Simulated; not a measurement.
# BO (quartet): wave-function methods side by side, cc-pVTZ

Aim: climb from Hartree-Fock through coupled cluster and multireference methods for BO (quartet) at one geometry and basis, and see what each rung misses.

Program: an electronic-structure code, Gaussian basis. Level of theory: cc-pVTZ, core rule «outside noble gas», up to 2 orbitals frozen. These are calculated values, not measurements.

To be run: UHF; CCSD(T) on ROHF; CCSD(T) on UHF; BCCD(T) on ROHF; CISD; CCSDT(Q) on ROHF; CCSDT(Q) on UHF; CASSCF and MRCISD+Q, 9 electrons in 8 orbitals; CASSCF and MRCISD+Q(relaxed), 9 electrons in 8 orbitals; CASSCF and NEVPT2, 9 electrons in 8 orbitals.

16 further runs of the same task are left out: 2 for a known fault of the program, 4 that didn't finish, 10 set aside as unsound or not needed.

### Step 1. What is computed

The geometry is a PBE0/def2-TZVP stationary point (not a proven minimum).

2 atoms, charge 0, spin multiplicity 4.

Atoms are counted from 1 here; the program's logs count them from 0.

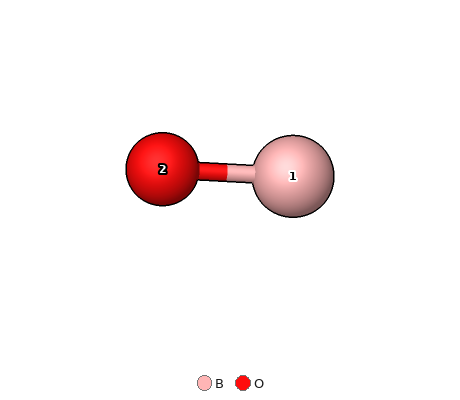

The structure; boron pink, oxygen red; atoms are numbered from 1 in the order of the file.

As a file:

```xyz
2
BO
B     0.00000    0.00000    0.00000
O     0.00000    0.00000    1.40320
```

In the tables R marks a restricted open-shell determinant and U an unrestricted one; 'valence' is the active space of 9 electrons in 8 orbitals; energies count from the table's Hartree-Fock row.

### Step 2. UHF

The input, in.yaml:

```yaml
crystal:
  periodic: [false, false, false]
  atoms:
    - {symbol: B, position_ang: [0.000000, 0.000000, 0.000000]}
    - {symbol: O, position_ang: [0.000000, 0.000000, 1.403204]}
basis:
  gaussian: {orbitals: cc-pVTZ}
magnetization: {spin_polarized: true, initial_magnetization: 3}
hamiltonian: {xc: hf}
output: {orbitals: {seedname: orbitals}}
```

Launch:

```console
> dft run in.yaml --threads 1 --pin off --events-out ev --progress --plain --max-ram 2393MiB
```

What it wrote:

```text
Functional definition: HF
  name "HF"
  cite "Fock, Z. Phys. 61, 126 (1930) doi:10.1007/BF01340294"
  parent pbe
  exchange = exact_x
  correlation = 0
469 factors; their error is unknown
mean field evaluation 1: about -2702.6269 eV, gradient 1.1e1 eV
mean field evaluation 2: about -2703.9731 eV, gradient 5.2e0 eV
mean field evaluation 4: about -2704.5350 eV, gradient 1.4e0 eV
mean field evaluation 8: about -2704.5764 eV, gradient 5.9e-2 eV
mean field evaluation 16: about -2704.6794 eV, gradient 6.9e-1 eV
mean field evaluation 32: about -2704.6060 eV, gradient 1.8e-1 eV
mean field evaluation 64: about -2704.6012 eV, gradient 7.0e-1 eV
mean field evaluation 96: about -2705.0145 eV, gradient 1.3e-1 eV
mean field -2705.04743843 eV, -99.4086598154 hartree, gradient 2.8e-5 eV, S^2 3.756354; 2 other end points of the search recorded, 0 dependent functions left out
reference -2705.04743843 eV, -99.4086598154 hartree; 8, 5 occupied and 52, 55 virtual orbitals, 469 factors
Total energy: -2705.04743843 eV, -99.4086598154 hartree
```

Wall time 0.66 s (1 thread of Arm Neoverse V1, shared host).

From the report: ⟨S²⟩ of the determinant 3.756 (pure quartet: 3.75).

### Step 3. CCSD(T) on ROHF

The input, in.yaml:

```yaml
crystal:
  periodic: [false, false, false]
  atoms:
    - {symbol: B, position_ang: [0.000000, 0.000000, 0.000000]}
    - {symbol: O, position_ang: [0.000000, 0.000000, 1.403204]}
basis:
  gaussian: {orbitals: cc-pVTZ}
magnetization: {spin_polarized: false, initial_magnetization: 3}
correlation: {method: ccsd_t, electrons: outside_noble_gas}
output: {forces: true}
```

Same command.

What it wrote:

```text
Functional definition: HF
  name "HF"
  cite "Fock, Z. Phys. 61, 126 (1930) doi:10.1007/BF01340294"
  parent pbe
  exchange = exact_x
  correlation = 0
369 factors; integrals over basis functions are off by at most 8.3e-4 eV
mean field evaluation 1: about -2702.7771 eV, gradient 1.2e1 eV
mean field evaluation 2: about -2702.7809 eV, gradient 1.2e1 eV
mean field evaluation 4: about -2704.4252 eV, gradient 1.6e0 eV
mean field evaluation 8: about -2704.4560 eV, gradient 3.4e-1 eV
mean field evaluation 16: about -2704.5293 eV, gradient 7.1e-1 eV
mean field evaluation 32: about -2704.4878 eV, gradient 5.3e-1 eV
mean field evaluation 64: about -2701.9614 eV, gradient 1.2e-2 eV
mean field evaluation 96: about -2704.8967 eV, gradient 6.7e-2 eV
mean field evaluation 128: about -2704.8208 eV, gradient 1.4e0 eV
mean field evaluation 160: about -2704.8965 eV, gradient 1.8e-1 eV
mean field evaluation 192: about -2700.1690 eV, gradient 4.1e-2 eV
mean field evaluation 224: about -2701.9597 eV, gradient 2.2e-1 eV
mean field evaluation 256: about -2704.8967 eV, gradient 2.7e-4 eV
mean field evaluation 288: about -2701.9529 eV, gradient 5.6e-4 eV
mean field evaluation 320: about -2693.3258 eV, gradient 7.7e-3 eV
mean field evaluation 352: about -2704.4561 eV, gradient 2.7e-1 eV
mean field evaluation 384: about -2701.9525 eV, gradient 2.7e-1 eV
mean field evaluation 416: about -2704.8646 eV, gradient 2.2e0 eV
mean field evaluation 448: about -2700.1690 eV, gradient 2.8e-4 eV
mean field -2704.89670934 eV, -99.4031206233 hartree, gradient 1.8e-6 eV, S^2 3.750000; 12 other end points of the search recorded, 0 dependent functions left out
mean field evaluation 480: about -2704.5997 eV, gradient 6.6e-1 eV
mean field evaluation 512: about -2704.0605 eV, gradient 1.2e1 eV
determinant -2704.89670934 eV, -99.4031206233 hartree, with singles and doubles -2711.59483153 eV, -99.6492720738 hartree
determinant -2704.45648414 eV, -99.3869426457 hartree, with singles and doubles -2711.10737577 eV, -99.6313584050 hartree
determinant -2701.95291591 eV, -99.2949382103 hartree, with singles and doubles -2708.76294388 eV, -99.5452021222 hartree
determinant -2704.89670934 eV, -99.4031206233 hartree, with singles and doubles -2711.60691966 eV, -99.6497163043 hartree
determinant -2704.45648414 eV, -99.3869426457 hartree, with singles and doubles -2711.12339334 eV, -99.6319470397 hartree
2 core orbitals not correlated: weight in the atoms' cores, before any rotation towards them, 1.000 or more for the frozen orbitals, at most 0.000 for the correlated occupied ones
reference -2704.89670934 eV, -99.4031206233 hartree; 6, 3 occupied and 52, 55 virtual orbitals, 369 factors
second order -6.12406736 eV of doubles, -0.10648401 eV of singles
cycle   1  -6.71021233 eV  change   -2.0e-6 eV  update   3.0e-6
cycle   2  -6.71021260 eV  change   -2.7e-7 eV  update   2.0e-6
cycle   3  -6.71021366 eV  change   -1.1e-6 eV  update   9.2e-7
cycle   4  -6.71021414 eV  change   -4.8e-7 eV  update   3.9e-7
perturbative correction -0.25128760 eV, -0.0092346490 hartree
the calculation of the forces begins
Total energy: -2711.85821108 eV, -99.6589510936 hartree
Atom 0 at     0.000000     0.000000     0.000000 Å, force    -0.000000     0.000000    -0.259147 eV/Å
Atom 1 at     0.000000     0.000000     1.403204 Å, force     0.000000    -0.000000     0.259147 eV/Å
Dipole moment:    -0.000000     0.000000    -0.088061 e Å
```

It took 12 s on 1 thread of Arm Neoverse V1, shared host.

From the report: correlation -6.9615 eV; T1 0.023; largest double amplitude 0.08.

### Step 4. CCSD(T) on UHF

in.yaml, as its differences from that of step 3:

```diff
@@ -7,3 +7,3 @@
   gaussian: {orbitals: cc-pVTZ}
-magnetization: {spin_polarized: false, initial_magnetization: 3}
+magnetization: {spin_polarized: true, initial_magnetization: 3}
 correlation: {method: ccsd_t, electrons: outside_noble_gas}
```

Launched as before.

What it wrote:

```text
Functional definition: HF
  name "HF"
  cite "Fock, Z. Phys. 61, 126 (1930) doi:10.1007/BF01340294"
  parent pbe
  exchange = exact_x
  correlation = 0
369 factors; integrals over basis functions are off by at most 8.3e-4 eV
mean field evaluation 1: about -2702.6514 eV, gradient 1.1e1 eV
mean field evaluation 2: about -2702.6555 eV, gradient 1.1e1 eV
mean field evaluation 4: about -2704.4543 eV, gradient 2.5e0 eV
mean field evaluation 8: about -2704.6052 eV, gradient 2.5e-1 eV
mean field evaluation 16: about -2705.0484 eV, gradient 6.0e-1 eV
mean field evaluation 32: about -2705.0357 eV, gradient 2.6e-1 eV
mean field evaluation 64: about -2705.0474 eV, gradient 2.3e-6 eV
mean field evaluation 96: about -2704.6061 eV, gradient 2.0e-6 eV
mean field evaluation 128: about -2704.6061 eV, gradient 1.7e-5 eV
mean field evaluation 160: about -2705.0474 eV, gradient 1.0e-2 eV
mean field evaluation 192: about -2704.6061 eV, gradient 8.1e-3 eV
mean field evaluation 224: about -2700.3525 eV, gradient 3.0e0 eV
mean field evaluation 256: about -2705.0474 eV, gradient 4.5e-2 eV
mean field evaluation 288: about -2702.0333 eV, gradient 3.0e0 eV
mean field evaluation 320: about -2700.5256 eV, gradient 7.4e-3 eV
mean field evaluation 352: about -2705.0132 eV, gradient 1.4e0 eV
mean field evaluation 384: about -2702.1488 eV, gradient 3.8e-2 eV
mean field -2705.04744430 eV, -99.4086600312 hartree, gradient 1.8e-6 eV, S^2 3.756354; 12 other end points of the search recorded, 0 dependent functions left out
determinant -2705.04744430 eV, -99.4086600312 hartree, with singles and doubles -2711.58458949 eV, -99.6488956857 hartree
determinant -2704.60613224 eV, -99.3924421121 hartree, with singles and doubles -2711.10986279 eV, -99.6314498012 hartree
determinant -2702.14881543 eV, -99.3021373847 hartree, with singles and doubles -2708.75045719 eV, -99.5447432448 hartree
determinant -2705.04744430 eV, -99.4086600312 hartree, with singles and doubles -2711.60906742 eV, -99.6497952329 hartree
determinant -2704.60613224 eV, -99.3924421121 hartree, with singles and doubles -2711.12725819 eV, -99.6320890705 hartree
2 core orbitals not correlated: weight in the atoms' cores, before any rotation towards them, 1.000 or more for the frozen orbitals, at most 0.000 for the correlated occupied ones
reference -2705.04744430 eV, -99.4086600312 hartree; 6, 3 occupied and 52, 55 virtual orbitals, 369 factors
second order -6.07041328 eV of doubles, -0.00000000 eV of singles
cycle   1  -6.56162438 eV  change   -1.3e-6 eV  update   3.5e-6
cycle   2  -6.56162369 eV  change    6.9e-7 eV  update   2.3e-6
cycle   3  -6.56162452 eV  change   -8.3e-7 eV  update   1.1e-6
cycle   4  -6.56162500 eV  change   -4.8e-7 eV  update   4.0e-7
perturbative correction -0.24821982 eV, -0.0091219101 hartree
the calculation of the forces begins
Total energy: -2711.85728913 eV, -99.6589172125 hartree
Atom 0 at     0.000000     0.000000     0.000000 Å, force    -0.000000    -0.000000    -0.262649 eV/Å
Atom 1 at     0.000000     0.000000     1.403204 Å, force     0.000000     0.000000     0.262649 eV/Å
Dipole moment:    -0.000000    -0.000000    -0.088482 e Å
```

Run time: 12 s. Hardware: 1 thread of Arm Neoverse V1, shared host.

From the report: ⟨S²⟩ of the determinant 3.756 (pure quartet: 3.75); correlation -6.8098 eV; T1 0.020; largest double amplitude 0.07.

### Step 5. BCCD(T) on ROHF

The input, in.yaml:

```yaml
crystal:
  periodic: [false, false, false]
  atoms:
    - {symbol: B, position_ang: [0.000000, 0.000000, 0.000000]}
    - {symbol: O, position_ang: [0.000000, 0.000000, 1.403204]}
basis:
  gaussian: {orbitals: cc-pVTZ}
magnetization: {spin_polarized: false, initial_magnetization: 3}
correlation: {method: bccd_t, electrons: outside_noble_gas}
```

The command is unchanged.

What it wrote:

```text
Functional definition: HF
  name "HF"
  cite "Fock, Z. Phys. 61, 126 (1930) doi:10.1007/BF01340294"
  parent pbe
  exchange = exact_x
  correlation = 0
369 factors; integrals over basis functions are off by at most 8.3e-4 eV
mean field evaluation 1: about -2702.7771 eV, gradient 1.2e1 eV
mean field evaluation 2: about -2702.7809 eV, gradient 1.2e1 eV
mean field evaluation 4: about -2704.4252 eV, gradient 1.6e0 eV
mean field evaluation 8: about -2704.4560 eV, gradient 3.4e-1 eV
mean field evaluation 16: about -2704.5293 eV, gradient 7.1e-1 eV
mean field evaluation 32: about -2704.4878 eV, gradient 5.3e-1 eV
mean field evaluation 64: about -2701.9614 eV, gradient 1.2e-2 eV
mean field evaluation 96: about -2704.8967 eV, gradient 6.7e-2 eV
mean field evaluation 128: about -2704.8208 eV, gradient 1.4e0 eV
mean field evaluation 160: about -2704.8965 eV, gradient 1.8e-1 eV
mean field evaluation 192: about -2700.1690 eV, gradient 4.1e-2 eV
mean field evaluation 224: about -2701.9597 eV, gradient 2.2e-1 eV
mean field evaluation 256: about -2704.8967 eV, gradient 2.7e-4 eV
mean field evaluation 288: about -2701.9529 eV, gradient 5.6e-4 eV
mean field evaluation 320: about -2693.3258 eV, gradient 7.7e-3 eV
mean field evaluation 352: about -2704.4561 eV, gradient 2.7e-1 eV
mean field evaluation 384: about -2701.9525 eV, gradient 2.7e-1 eV
mean field evaluation 416: about -2704.8646 eV, gradient 2.2e0 eV
mean field evaluation 448: about -2700.1690 eV, gradient 2.8e-4 eV
mean field -2704.89670934 eV, -99.4031206233 hartree, gradient 1.8e-6 eV, S^2 3.750000; 12 other end points of the search recorded, 0 dependent functions left out
mean field evaluation 480: about -2704.5997 eV, gradient 6.6e-1 eV
mean field evaluation 512: about -2704.0605 eV, gradient 1.2e1 eV
determinant -2704.89670934 eV, -99.4031206233 hartree, with singles and doubles -2711.59483153 eV, -99.6492720738 hartree
determinant -2704.45648414 eV, -99.3869426457 hartree, with singles and doubles -2711.10737577 eV, -99.6313584050 hartree
determinant -2701.95291591 eV, -99.2949382103 hartree, with singles and doubles -2708.76294388 eV, -99.5452021222 hartree
determinant -2704.89670934 eV, -99.4031206233 hartree, with singles and doubles -2711.60691966 eV, -99.6497163043 hartree
determinant -2704.45648414 eV, -99.3869426457 hartree, with singles and doubles -2711.12339334 eV, -99.6319470397 hartree
2 core orbitals not correlated: weight in the atoms' cores, before any rotation towards them, 1.000 or more for the frozen orbitals, at most 0.000 for the correlated occupied ones
reference -2704.89670934 eV, -99.4031206233 hartree; 6, 3 occupied and 52, 55 virtual orbitals, 369 factors
second order -6.12406736 eV of doubles, -0.10648401 eV of singles
cycle   1  -6.69098740 eV  change    1.9e-2 eV  update   1.0e-2
cycle   2  -6.69353075 eV  change   -2.5e-3 eV  update   2.7e-3
cycle   3  -6.69363214 eV  change   -1.0e-4 eV  update   1.0e-3
cycle   4  -6.69284803 eV  change    7.8e-4 eV  update   3.2e-4
cycle   5  -6.69290942 eV  change   -6.1e-5 eV  update   2.2e-4
cycle   6  -6.69284596 eV  change    6.3e-5 eV  update   1.5e-4
cycle   7  -6.69263875 eV  change    2.1e-4 eV  update   1.1e-4
cycle   8  -6.69257058 eV  change    6.8e-5 eV  update   5.2e-5
cycle   9  -6.69255150 eV  change    1.9e-5 eV  update   2.4e-5
cycle  10  -6.69254078 eV  change    1.1e-5 eV  update   1.1e-5
cycle  11  -6.69254370 eV  change   -2.9e-6 eV  update   5.1e-6
perturbative correction -0.26627703 eV, -0.0097855003 hartree
Total energy: -2711.85553007 eV, -99.6588525683 hartree
```

Wall time 7.5 s (1 thread of Arm Neoverse V1, shared host).

From the report: correlation -6.9588 eV; largest double amplitude 0.08.

### Step 6. CISD

in.yaml, as its differences from that of step 5:

```diff
@@ -8,2 +8,2 @@
 magnetization: {spin_polarized: false, initial_magnetization: 3}
-correlation: {method: bccd_t, electrons: outside_noble_gas}
+correlation: {active_space: {ras: {orbitals: [3, 3, 52], electrons: 9, max_holes: 2, max_particles: 2}, fixed_orbitals: true}}
```

Same command.

What it wrote:

```text
Functional definition: HF
  name "HF"
  cite "Fock, Z. Phys. 61, 126 (1930) doi:10.1007/BF01340294"
  parent pbe
  exchange = exact_x
  correlation = 0
369 factors; integrals over basis functions are off by at most 8.3e-4 eV
mean field evaluation 1: about -2702.7771 eV, gradient 1.2e1 eV
mean field evaluation 2: about -2702.7809 eV, gradient 1.2e1 eV
mean field evaluation 4: about -2704.4252 eV, gradient 1.6e0 eV
mean field evaluation 8: about -2704.4560 eV, gradient 3.4e-1 eV
mean field evaluation 16: about -2704.5293 eV, gradient 7.1e-1 eV
mean field evaluation 32: about -2704.4565 eV, gradient 3.3e-3 eV
mean field evaluation 64: about -2704.4564 eV, gradient 8.4e-2 eV
mean field evaluation 96: about -2702.1717 eV, gradient 1.7e0 eV
mean field evaluation 128: about -2704.8897 eV, gradient 6.1e-2 eV
mean field -2704.89670934 eV, -99.4031206233 hartree, gradient 1.8e-6 eV, S^2 3.750000; 11 other end points of the search recorded, 0 dependent functions left out
reference -2704.89670934 eV, -99.4031206233 hartree; 8, 5 occupied and 52, 55 virtual orbitals, 369 factors
state -2711.34456880 eV, -99.6400750881 hartree
Total energy: -2711.34456880 eV, -99.6400750881 hartree
```

Run time: 8.5 s. Hardware: 1 thread of Arm Neoverse V1, shared host.

From the report: 83,460 determinants.

### Step 7. CCSDT(Q) on ROHF

in.yaml, as its differences from that of step 6:

```diff
@@ -8,2 +8,2 @@
 magnetization: {spin_polarized: false, initial_magnetization: 3}
-correlation: {active_space: {ras: {orbitals: [3, 3, 52], electrons: 9, max_holes: 2, max_particles: 2}, fixed_orbitals: true}}
+correlation: {method: ccsdt_q, electrons: outside_noble_gas}
```

Launched as before.

What it wrote:

```text
Functional definition: HF
  name "HF"
  cite "Fock, Z. Phys. 61, 126 (1930) doi:10.1007/BF01340294"
  parent pbe
  exchange = exact_x
  correlation = 0
714 factors; integrals over basis functions are off by at most 1.9e-7 eV
mean field evaluation 1: about -2702.7759 eV, gradient 1.2e1 eV
mean field evaluation 2: about -2702.7806 eV, gradient 1.2e1 eV
mean field evaluation 4: about -2704.4256 eV, gradient 1.6e0 eV
mean field evaluation 8: about -2704.4560 eV, gradient 3.4e-1 eV
mean field evaluation 16: about -2704.5293 eV, gradient 7.1e-1 eV
mean field evaluation 32: about -2704.4602 eV, gradient 3.7e-1 eV
mean field evaluation 64: about -2701.9529 eV, gradient 5.9e-5 eV
mean field evaluation 96: about -2704.8967 eV, gradient 7.0e-4 eV
mean field evaluation 128: about -2704.8915 eV, gradient 1.8e0 eV
mean field evaluation 160: about -2704.8967 eV, gradient 2.2e-2 eV
mean field evaluation 192: about -2700.1687 eV, gradient 2.3e-1 eV
mean field evaluation 224: about -2701.9588 eV, gradient 1.0e0 eV
mean field evaluation 256: about -2704.8967 eV, gradient 2.6e-4 eV
mean field evaluation 288: about -2701.9529 eV, gradient 3.8e-3 eV
mean field evaluation 320: about -2693.3259 eV, gradient 2.0e-2 eV
mean field evaluation 352: about -2704.4661 eV, gradient 2.4e-1 eV
mean field evaluation 384: about -2701.9628 eV, gradient 2.5e-1 eV
mean field evaluation 416: about -2704.6390 eV, gradient 6.4e0 eV
mean field evaluation 448: about -2700.1690 eV, gradient 1.1e-3 eV
mean field -2704.89672323 eV, -99.4031211337 hartree, gradient 2.5e-6 eV, S^2 3.750000; 12 other end points of the search recorded, 0 dependent functions left out
mean field evaluation 480: about -2704.4545 eV, gradient 2.5e0 eV
mean field evaluation 512: about -2696.2129 eV, gradient 9.8e0 eV
determinant -2704.89672323 eV, -99.4031211337 hartree, with singles and doubles -2711.59382285 eV, -99.6492350054 hartree
determinant -2704.45649958 eV, -99.3869432129 hartree, with singles and doubles -2711.10595985 eV, -99.6313063710 hartree
determinant -2701.95293258 eV, -99.2949388227 hartree, with singles and doubles -2708.75927243 eV, -99.5450671987 hartree
determinant -2704.89672323 eV, -99.4031211337 hartree, with singles and doubles -2711.60693653 eV, -99.6497169244 hartree
determinant -2704.45649958 eV, -99.3869432129 hartree, with singles and doubles -2711.12340903 eV, -99.6319476163 hartree
2 core orbitals not correlated: weight in the atoms' cores, before any rotation towards them, 1.000 or more for the frozen orbitals, at most 0.000 for the correlated occupied ones
reference -2704.89672323 eV, -99.4031211337 hartree; 6, 3 occupied and 52, 55 virtual orbitals, 714 factors
second order -6.12407705 eV of doubles, -0.10648395 eV of singles
cycle   1  -6.47107638 eV  change   -2.4e-1 eV  update   6.9e-2
cycle   2  -6.74756765 eV  change   -2.8e-1 eV  update   3.5e-2
cycle   3  -6.97832998 eV  change   -2.3e-1 eV  update   2.4e-2
cycle   4  -6.94521269 eV  change    3.3e-2 eV  update   1.3e-2
cycle   5  -6.93794910 eV  change    7.3e-3 eV  update   1.1e-2
cycle   6  -6.95119521 eV  change   -1.3e-2 eV  update   9.5e-3
cycle   7  -6.96708382 eV  change   -1.6e-2 eV  update   9.3e-3
cycle   8  -6.97489807 eV  change   -7.8e-3 eV  update   9.0e-3
cycle   9  -7.00487367 eV  change   -3.0e-2 eV  update   8.7e-3
cycle  10  -7.06770832 eV  change   -6.3e-2 eV  update   7.9e-3
cycle  11  -7.13941404 eV  change   -7.2e-2 eV  update   5.5e-3
cycle  12  -7.14379512 eV  change   -4.4e-3 eV  update   2.4e-3
cycle  13  -7.15396824 eV  change   -1.0e-2 eV  update   1.5e-3
cycle  14  -7.15537971 eV  change   -1.4e-3 eV  update   7.1e-4
cycle  15  -7.15502615 eV  change    3.5e-4 eV  update   3.8e-4
cycle  16  -7.15605970 eV  change   -1.0e-3 eV  update   2.0e-4
cycle  17  -7.15554045 eV  change    5.2e-4 eV  update   1.1e-4
cycle  18  -7.15544457 eV  change    9.6e-5 eV  update   6.6e-5
cycle  19  -7.15548104 eV  change   -3.6e-5 eV  update   3.9e-5
cycle  20  -7.15552036 eV  change   -3.9e-5 eV  update   2.3e-5
cycle  21  -7.15557391 eV  change   -5.4e-5 eV  update   1.2e-5
cycle  22  -7.15558135 eV  change   -7.4e-6 eV  update   4.9e-6
cycle  23  -7.15558348 eV  change   -2.1e-6 eV  update   3.0e-6
cycle  24  -7.15558630 eV  change   -2.8e-6 eV  update   1.6e-6
cycle  25  -7.15558650 eV  change   -2.0e-7 eV  update   8.9e-7
cycle  26  -7.15558626 eV  change    2.5e-7 eV  update   5.1e-7
cycle  27  -7.15558629 eV  change   -3.7e-8 eV  update   3.2e-7
cycle  28  -7.15558597 eV  change    3.2e-7 eV  update   1.7e-7
cycle  29  -7.15558556 eV  change    4.1e-7 eV  update   1.1e-7
cycle  30  -7.15558567 eV  change   -1.1e-7 eV  update   9.6e-8
perturbative correction -0.08926136 eV, -0.0032802945 hartree
WARN: these amplitudes may be one of several solutions (largest doubles amplitude 0.65, level shift 0.00 eV)
Total energy: -2712.14157025 eV, -99.6693643513 hartree
```

Run time: 99 s. Hardware: 1 thread of Arm Neoverse V1, shared host; peak memory 0.74 GiB.

From the report: correlation -7.2448 eV; T1 0.029; largest double amplitude 0.65. The report flags that the cluster equations may have other roots.

[end of part 1 of 2]
